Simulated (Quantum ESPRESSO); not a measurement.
## KF (Carobbiite): vibrational entropy S against temperature, fitted and tested on a withheld row

System: KF (Carobbiite), 1 K and 1 F in the cell, space group Fm-3m. Cell as run: a = 3.830, b = 3.830, c = 3.830 Å, angles 60.0, 60.0, 60.0°, 2 atoms. From the study “KF (Carobbiite): phonons by linear response”.

Method: DFT PBE, scalar-relativistic, plane waves, PseudoDojo norm-conserving pseudopotentials (Quantum ESPRESSO 7.5). Settings shared by all rows: cutoff 92 Ry, 8×8×8 k-mesh, fixed occupations, 4×4×4 q-mesh, acoustic sum rule “simple”, DOS mesh 14×14×14. These are harmonic frequencies at zero temperature: anharmonic shifts and linewidths and thermal expansion are left out.

Harmonic thermodynamic functions per atom, summed over the density of states scaled to three modes an atom; melting is ignored.

The table, with one value held back:

```tsv
temperature (K)	vibrational entropy S (J/mol-atom/K)
0	0.00
50	3.08
100	11.62
200	25.55
300	34.94
400	41.86
500	47.31
600	?
700	55.59
800	58.90
900	61.82
1000	64.43
```

Fit the rows given and predict the vibrational entropy S at temperature = 600 K.

**Law.** At high temperature the harmonic entropy is S = 3R [ln(T/θ₀) + 1] + b/T², with kθ₀ the geometric mean of ħω, so S − 3R ln T is a straight line in 1/T² (3R = 24.943 J/(mol K), T in K). Only rows from 300 K up are used. In symbols, S − 3R ln T = c0 + c1 (10⁴/T²), with vibrational entropy S in J/mol-atom/K.

**Fit.** Least squares on 7 rows: the means are 0.0388556 for 10⁴/T² and -107.715 for S − 3R ln T; the sums about the means are Sxx = 0.00819644 and Sxy = 0.0436866. So c1 = Sxy/Sxx = 5.3299 and c0 = -107.715 − c1 × 0.0388556 = -107.922.

```tsv
temperature (K)	10⁴/T²	S − 3R ln T	computed	fit	computed − fit
300	0.11111	-107.3317	34.94	34.942	-0.002
400	0.0625	-107.5875	41.86	41.859	0.001
500	0.04	-107.7035	47.31	47.305	0.005
700	0.020408	-107.8162	55.59	55.593	-0.003
800	0.015625	-107.8369	58.90	58.898	0.002
900	0.012346	-107.8549	61.82	61.819	0.001
1000	0.01	-107.8729	64.43	64.434	-0.004
```

The intercept is 3R (1 − ln θ₀), so θ₀ = exp(1 − c0/3R) = 206 K, or 143 cm⁻¹.

**Prediction.** At temperature = 600 K, 10⁴/T² = 0.027778, the fit gives S − 3R ln T = -107.7739, so the law predicts 51.787 J/mol-atom/K. The computed value is 51.79 J/mol-atom/K, within one unit of its last digit of the prediction. The row lies between fitted rows, so this is an interpolation.

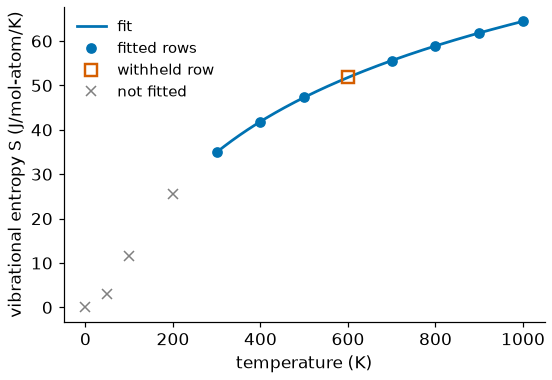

The rows, the fitted law and the withheld row.

Measured cost of this study's runs, whether or not they are used above (PBE, KF, 2 atoms, k-mesh 8×8×8, cutoff 92 Ry), on shared hosts:

| program | run | q-mesh | hardware | wall time |
| --- | --- | --- | --- | --- |
| Quantum ESPRESSO's pw.x | SCF | – | 4 MPI ranks of Arm Neoverse V2 | 6.6 s |
| Quantum ESPRESSO's ph.x | phonons by linear response | 4×4×4 | 4 MPI ranks of Arm Neoverse V2 | 41 min |
| Quantum ESPRESSO's matdyn.x | phonon density of states | 4×4×4 | 1 thread of Arm Neoverse V2 | 5.7 s |

Each time is that of one step. Some steps read the files of earlier runs, which need not all be listed here.

[Host names and launcher messages were left out of these logs when they were recorded.]

[Logs are printed without paths, hosts, clocks, repeated set-up lines and the standing remarks that a program may print on its own settings, such as how far it seeks lower states.]

[Hosts, paths, dates, database ids (printed as entryN), source tags and the programs' standing remarks are cut or masked in the printed files.]
